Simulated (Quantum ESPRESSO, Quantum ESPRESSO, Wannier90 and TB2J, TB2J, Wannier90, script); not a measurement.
# TB2J couplings of CoH against self-consistent energies

Aim: exchange couplings of CoH from a Wannier model, and a test of them on the energies of other orders.

Method: PBE, plane waves, collinear spins, in Quantum ESPRESSO, Wannier90 and TB2J.

**1. Starting point**

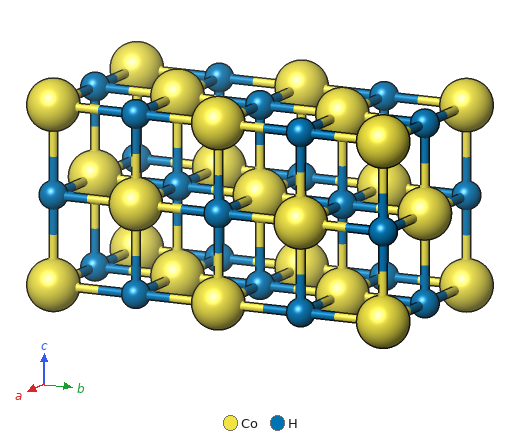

The starting structure, seen from a free direction (cobalt yellow, hydrogen blue). 1×2×1 cells are drawn. This picture shows the conventional cell, with its axes. Some periodic images of atoms are drawn too.

As a file:

```cif
data_structure
_symmetry_space_group_name_H-M 'Fm-3m'
_symmetry_Int_Tables_number 225
_cell_length_a 3.6859
_cell_length_b 3.6859
_cell_length_c 3.6859
_cell_angle_alpha 90.000
_cell_angle_beta 90.000
_cell_angle_gamma 90.000
_cell_volume 50.08
loop_
_atom_site_label
_atom_site_type_symbol
_atom_site_symmetry_multiplicity
_atom_site_Wyckoff_symbol
_atom_site_fract_x
_atom_site_fract_y
_atom_site_fract_z
_atom_site_occupancy
Co1 Co 4 a 0.00000 0.00000 0.00000 1
H1 H 4 b 0.50000 0.00000 0.00000 1
```

The cell is taken from the Materials Project. The cell comes from a database of computed structures and need not be a phase that has been made.

**2. Collinear state**

Isotropic couplings come from the two spin channels of a collinear state, so this run has no spin–orbit coupling. It also sets the energy scale for the windows.

Starting order: parallel moments.

scf.in reads:

```
&control
  calculation = 'scf', prefix = 'w', outdir = './tmp', pseudo_dir = './pseudo'
/
&system
  ibrav = 0, nat = 2, ntyp = 2
  ecutwfc = 82
  occupations = 'smearing', smearing = 'fd', degauss = 0.003675
  nbnd = 17
  nspin = 2
  starting_magnetization(1) = 0.176
/
&electrons
  conv_thr = 1e-09, mixing_beta = 0.4, mixing_mode = 'plain', electron_maxstep = 100
/
CELL_PARAMETERS angstrom
 0.00000000 1.84296171 1.84296171
 1.84296171 0.00000000 1.84296171
 1.84296171 1.84296171 0.00000000
ATOMIC_SPECIES
 Co 1.0 Co.upf
 H 1.0 H.upf
ATOMIC_POSITIONS crystal
 Co 0.00000000 0.00000000 0.00000000
 H 0.50000000 0.50000000 0.50000000
K_POINTS automatic
 10 10 10 0 0 0
```

Command:

```sh
$ OMP_NUM_THREADS=1 mpirun -n 4 pw.x -nk 4 -in scf.in > scf.out
```

Numbers of over 12 decimals in the logs are rounded to 6 here.

Output:

```text
[excerpt: banner, timings and solver notes left out]
Program PWSCF v.7.5 starts
     bravais-lattice index     =            0
     lattice parameter (alat)  =       4.9253  a.u.
     unit-cell volume          =      84.4842 (a.u.)^3
     number of atoms/cell      =            2
     number of atomic types    =            2
     number of electrons       =        18.00
     number of Kohn-Sham states=           17
     kinetic-energy cutoff     =      82.0000  Ry
     charge density cutoff     =     328.0000  Ry
     scf convergence threshold =      1.0E-09
     mixing beta               =       0.4000
     number of iterations used =            8  plain     mixing
     Exchange-correlation= PBE
                           (   1   4   3   4   0   0   0)
     celldm(1)=   4.925272  celldm(2)=   0.000000  celldm(3)=   0.000000
     celldm(4)=   0.000000  celldm(5)=   0.000000  celldm(6)=   0.000000
     crystal axes: (cart. coord. in units of alat)
               a(1) = (   0.000000   0.707107   0.707107 )
               a(2) = (   0.707107   0.000000   0.707107 )
               a(3) = (   0.707107   0.707107   0.000000 )
     reciprocal axes: (cart. coord. in units 2 pi/alat)
               b(1) = ( -0.707107  0.707107  0.707107 )
               b(2) = (  0.707107 -0.707107  0.707107 )
               b(3) = (  0.707107  0.707107 -0.707107 )
     PseudoPot. # 1 for Co read from file:
     ./pseudo/Co.upf
     Pseudo is Norm-conserving + core correction, Zval = 17.0
     Generated using ONCVPSP code by D. R. Hamann
     PseudoPot. # 2 for H  read from file:
     ./pseudo/H.upf
     Pseudo is Norm-conserving, Zval =  1.0
     Generated using ONCVPSP code by D. R. Hamann
     atomic species   valence    mass     pseudopotential
     Co               17.00     1.00000     Co( 1.00)
     H                 1.00     1.00000     H ( 1.00)
     Starting magnetic structure
     atomic species   magnetization
     Co              0.176
     H               0.000
     48 Sym. Ops., with inversion, found
   Cartesian axes
     site n.     atom                  positions (alat units)
         1        Co     tau(   1) = (   0.0000000   0.0000000   0.0000000  )
         2        H      tau(   2) = (   0.7071068   0.7071068   0.7071068  )
     number of k points=    47  Fermi-Dirac smearing, width (Ry)=  0.0037
[... cut ...]
          k = 0.0000-0.4243 0.5657 (  1064 PWs)   bands (ev):
   -76.2265 -39.5503 -39.5406 -39.4635  11.1108  15.1648  16.0657  17.5415
    18.7412  21.1276  23.6538  24.7109  29.8803  37.2341  45.2335  46.9721
    50.9236
          k =-0.7071 0.1414 0.0000 (  1058 PWs)   bands (ev):
   -76.2252 -39.5919 -39.4915 -39.4803  10.4906  14.9762  17.2392  18.2401
    19.0213  20.6940  22.6623  27.8152  27.8571  36.0961  37.4703  52.6843
    55.6631
          k =-0.1414-0.4243 0.7071 (  1058 PWs)   bands (ev):
   -76.2278 -39.5642 -39.5133 -39.4658  10.8836  15.4708  15.7266  17.5794
    18.7177  20.3945  24.4450  26.0257  28.6861  39.9570  41.7925  45.9023
    52.5999
          k =-0.0707-0.3536 0.6364 (  1066 PWs)   bands (ev):
   -76.2262 -39.5544 -39.5312 -39.4724  11.1095  15.4344  15.8054  17.4656
    18.8761  21.3415  23.6567  25.2542  27.9655  40.0529  43.7781  45.5645
    49.9165
          k =-0.7071 0.2828 0.0000 (  1060 PWs)   bands (ev):
   -76.2252 -39.5610 -39.5224 -39.4821  10.9770  15.3832  16.1230  17.5931
    19.0223  22.3034  22.9059  25.3555  26.8575  40.3675  41.4997  46.6500
    50.4518
     the Fermi energy is    18.2203 ev
!    total energy              =    -307.23376099 Ry
     estimated scf accuracy    <          1.1E-10 Ry
     smearing contrib. (-TS)   =      -0.00066508 Ry
     internal energy E=F+TS    =    -307.23309591 Ry
     The total energy is F=E-TS. E is the sum of the following terms:
     one-electron contribution =    -133.29166873 Ry
     hartree contribution      =      79.14728275 Ry
     xc contribution           =     -56.88121148 Ry
     ewald contribution        =    -196.20749844 Ry
     total magnetization       =     1.24 Bohr mag/cell
     absolute magnetization    =     1.38 Bohr mag/cell
     convergence has been achieved in  11 iterations
     XML data file, charge density, pseudopotentials, collected wavefunctions
     Called by init_run:
     Called by electrons:
     Called by c_bands:
     Called by *egterg:
     Called by h_psi:
                                        0.00s GPU  (     841 calls)
     General routines
     Parallel routines
=------------------------------------------------------------------------------=
   JOB DONE.
=------------------------------------------------------------------------------=
=------------------------------------------------------------------------------=
   JOB DONE.
=------------------------------------------------------------------------------=
```

Wall time 8 s (4 MPI ranks of Arm Neoverse V2, shared host).

This step gave:

```yaml
fermi_energy: 18.22 eV
magnetization: 1.24 μB
absolute_magnetization: 1.38 μB
```

Spin moment in the sphere by atom:

```
atom  spin moment in the sphere (μB)
 Co1                            1.24
  H2                           -0.02
```

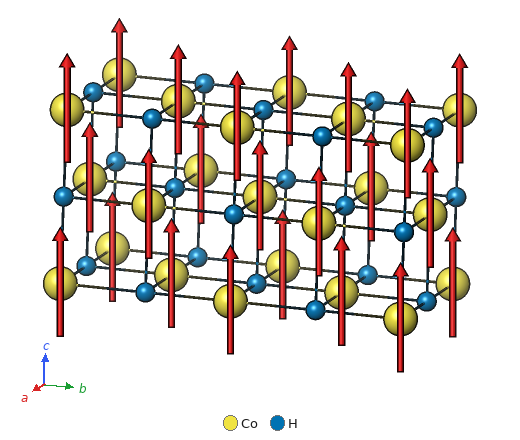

Spin moment in the sphere as arrows, the longest 1.24 μB. Up and down stand for the sign. Arrows give size and sign along the axis of quantisation, drawn up and down the page. 1×2×1 conventional cells are drawn. Some periodic images of atoms are drawn too.

The run ends ferromagnetic, in the typed pattern.

**3. Non-self-consistent run**

This interface needs every point of a uniform mesh, without symmetry, and many empty states for the outer window.

nscf.in reads:

```
&control
  calculation = 'nscf', prefix = 'w', outdir = './tmp', pseudo_dir = './pseudo', verbosity = 'low'
/
&system
  ibrav = 0, nat = 2, ntyp = 2
  ecutwfc = 82
  occupations = 'smearing', smearing = 'fd', degauss = 0.003675
  nbnd = 26
  nspin = 2
  starting_magnetization(1) = 0.176
  nosym = .true., noinv = .true.
/
&electrons
  conv_thr = 1e-09, mixing_beta = 0.4, mixing_mode = 'plain', electron_maxstep = 100, diago_full_acc = .true.
/
CELL_PARAMETERS angstrom
 0.00000000 1.84296171 1.84296171
 1.84296171 0.00000000 1.84296171
 1.84296171 1.84296171 0.00000000
ATOMIC_SPECIES
 Co 1.0 Co.upf
 H 1.0 H.upf
ATOMIC_POSITIONS crystal
 Co 0.00000000 0.00000000 0.00000000
 H 0.50000000 0.50000000 0.50000000
K_POINTS crystal
216
 0.0000000000 0.0000000000 0.0000000000 0.00462963
 0.0000000000 0.0000000000 0.1666666667 0.00462963
 0.0000000000 0.0000000000 0.3333333333 0.00462963
 ... (the rest of the uniform mesh)
```

Command:

```sh
$ OMP_NUM_THREADS=1 mpirun -n 4 pw.x -nk 4 -in nscf.in > nscf.out
```

Output:

```text
[excerpt: banner, timings and solver notes left out]
[banner, memory and clock lines left out]
     bravais-lattice index     =            0
     lattice parameter (alat)  =       4.9253  a.u.
     unit-cell volume          =      84.4842 (a.u.)^3
     number of atoms/cell      =            2
     number of atomic types    =            2
     number of electrons       =        18.00
     number of Kohn-Sham states=           26
     kinetic-energy cutoff     =      82.0000  Ry
     charge density cutoff     =     328.0000  Ry
[...]
new r_m :   0.2917 (alat units)  1.4366 (a.u.) for type    2
     The potential is recalculated from file :
     ./tmp/w.save/charge-density
     Starting wfcs are   11 randomized atomic wfcs +   15 random wfcs
     Band Structure Calculation
     End of band structure calculation
     Number of k-points >= 100: set verbosity='high' to print the bands.
     the Fermi energy is    18.2324 ev
     (compare with:    18.2203 eV, computed in scf)
     XML data file, pseudopotentials, collected wavefunctions
                                        0.00s GPU  (    2954 calls)
                                        0.00s GPU  (    2954 calls)
```

Elapsed: 27 s, on 4 MPI ranks.

**4. The interface to Wannier90, spin up**

Overlaps and projections are written for Wannier90; the same call with spin_component = 'down' serves the other channel.

pw2wan.in reads:

```
&inputpp
  outdir = './tmp', prefix = 'w', seedname = 'w_up'
  write_mmn = .true., write_amn = .true., spin_component = 'up'
/
```

Command:

```sh
$ OMP_NUM_THREADS=1 mpirun -n 4 pw2wannier90.x -in pw2wan.in > pw2wannier90_up.out
```

Output:

```text
[excerpt: banner, timings and solver notes left out]
[banner, memory and clock lines left out]
     Reading nscf_save data
     ./tmp/w.save/
     IMPORTANT: XC functional enforced from input :
     Exchange-correlation= PBE
                           (   1   4   3   4   0   0   0)
     Any further DFT definition will be discarded
     Please, verify this is what you really want
     Reading collected, re-writing distributed wavefunctions
      Spin CASE ( up )
  Wannier mode is: standalone
  -----------------
  *** Reading nnkp
  -----------------
[...]
0.000000    0.000000    0.000000  1  2  1    1.000000
[... cut ...]
  Reading data about k-point neighbours
  All neighbours are found
  Opening pp-files
  *** Compute  A projections
  Number of local k points =      432
     431     432
  AMN calculated
  ---------------
  *** Compute  M
  ---------------
  Number of local k points =      432
     431     432
  MMN calculated
  *** Orbital terms are not computed
  *** SHC terms are not computed
  ----------------
  *** Write bands
  ----------------
  *** Plot info is not printed
  *** Parity info is not printed
  ------------
  *** Stop pp
  ------------
     Internal routines:
     Internal routines:
```

Wall time 8.3 s (4 MPI ranks); 33 s of CPU time.

**5. Wannier90, spin up**

The subspace is chosen for smoothness across the zone with the frozen states kept; with no localisation steps the functions are the projections of the trial orbitals on that subspace.

w_up.win reads:

```
num_wann = 10
num_bands = 22
exclude_bands = 1-4
dis_win_max = 70.8
dis_froz_max = 21.22
dis_num_iter = 200
dis_conv_tol = 1e-7
dis_mix_ratio = 0.8
num_iter = 0
conv_tol = 1e-6
conv_window = 4
num_print_cycles = 50
guiding_centres = true
write_hr = true
write_xyz = true
begin projections
f=0.000000,0.000000,0.000000:s;p;d
f=0.500000,0.500000,0.500000:s
end projections
begin unit_cell_cart
ang
 0.00000000 1.84296171 1.84296171
 1.84296171 0.00000000 1.84296171
 1.84296171 1.84296171 0.00000000
end unit_cell_cart
begin atoms_frac
Co 0.00000000 0.00000000 0.00000000
H 0.50000000 0.50000000 0.50000000
end atoms_frac
mp_grid = 6 6 6
begin kpoints
 0.0000000000 0.0000000000 0.0000000000
 0.0000000000 0.0000000000 0.1666666667
 0.0000000000 0.0000000000 0.3333333333
 ... (the rest of the uniform mesh)
end kpoints
```

Command:

```sh
$ OMP_NUM_THREADS=1 mpirun -n 4 wannier90.x w_up > wannier90_up.out
```

Output:

```text
[excerpt: banners, tables of k-points and intermediate centres left out]
                                    SYSTEM
                                    ------
                              Lattice Vectors (Ang)
                    a_1     0.000000   1.842962   1.842962
                    a_2     1.842962   0.000000   1.842962
                    a_3     1.842962   1.842962   0.000000
                   Unit Cell Volume:      12.51927  (Ang^3)
                        Reciprocal-Space Vectors (Ang^-1)
                    b_1    -1.704643   1.704643   1.704643
[...]
 All done: wannier90 exiting
```

Read from the output:

```yaml
gauge_invariant_spread: 4.882 Å²
diagonal_spread: 0 Å²
off_diagonal_spread: 3.853 Å²
total_spread: 8.735 Å²
```

Interpolated by postw90 (geninterp) along a path through the zone, the model misses the run's bands near the Fermi energy by 24 meV r.m.s. (131 meV at most).

**6. Wannier90, spin down**

w_dn.win is the same file as w_up.win; the overlaps are those of the other spin channel.

Command:

```sh
$ OMP_NUM_THREADS=1 mpirun -n 4 wannier90.x w_dn > wannier90_dn.out
```

Output:

```text
[excerpt: banners, tables of k-points and intermediate centres left out]
                                    SYSTEM
                                    ------
                              Lattice Vectors (Ang)
                    a_1     0.000000   1.842962   1.842962
                    a_2     1.842962   0.000000   1.842962
                    a_3     1.842962   1.842962   0.000000
                   Unit Cell Volume:      12.51927  (Ang^3)
                        Reciprocal-Space Vectors (Ang^-1)
                    b_1    -1.704643   1.704643   1.704643
[...]
 All done: wannier90 exiting
```

Read from the output:

* gauge-invariant spread: 4.977 Å²
* diagonal spread: 0 Å²
* off-diagonal spread: 3.952 Å²
* total spread: 8.929 Å²

Interpolated by postw90 (geninterp) along a path through the zone, the model misses the run's bands near the Fermi energy by 8.4 meV r.m.s. (62 meV at most).

**7. Couplings by TB2J, mesh 11×11×11**

TB2J builds Green's functions from the two spin models and rotates the on-site exchange splitting of each magnetic atom.

Command:

```sh
$ OMP_NUM_THREADS=1 wann2J.py --posfile POSCAR --efermi 18.2203 --kmesh 11 11 11 --elements Co --prefix_up w_up --prefix_down w_dn --emin -13.8 --nz 60 --rcut 8 --np 1 --output_path TB2J_results > tb2j.out
```

Output:

```text
TB2J version 0.9.22
Copyright (C) 2018-2026  TB2J group.
This software is distributed with the 2-Clause BSD License, without any warranty. For more details, see the LICENSE file delivered with this software.
Reading atomic structure from file ./POSCAR.
Reading Wannier90 hamiltonian: spin up.
Reading Wannier90 hamiltonian: spin down.
Starting to calculate exchange.
Using CPU for calculation.
starting to prepare eigenvalues and eigenvectors for 1331 k-points...
Finished preparing eigenvalues and eigenvectors.
starting to prepare eigenvalues and eigenvectors for 1331 k-points...
Finished preparing eigenvalues and eigenvectors.
A gap is found at -13.150253, set emin to it.
Green's function Calculation started.
All calculation finished. The results are in TB2J_results directory.
```

The first shells (meV; mean, least and largest); the sums below use all pairs:

```
 pair  distance (Å)  pairs     mean    least  largest
Co-Co         2.606     12     7.90     7.87     7.93
Co-Co         3.686      6   -0.747   -0.747   -0.747
Co-Co         4.514     24    0.371    0.363    0.375
Co-Co         5.213     12   -0.271   -0.285   -0.256
Co-Co         5.828     24   -0.144   -0.146   -0.142
Co-Co         6.384      8   -0.101   -0.102     -0.1
Co-Co         6.896     48    0.212    0.205    0.219
Co-Co         7.372      6  -0.0516  -0.0516  -0.0516
```

[end of part 1 of 2]

[Logs and program files are shortened in this print: banners, set-up blocks, solver, clock and traceback lines can be left out without a mark of their own.]

[Logs are printed without paths, hosts, clocks, repeated set-up lines and the standing remarks that a program may print on its own settings, such as how far it seeks lower states.]

[Hosts, paths, dates, database ids (printed as entryN), source tags and the programs' standing remarks are cut or masked in the printed files.]

[Where a cell is said to come from a database of computed structures, the database is the Materials Project.]

[Lattice constants of own cells that a recipe calls measured were typed without a cited source.]
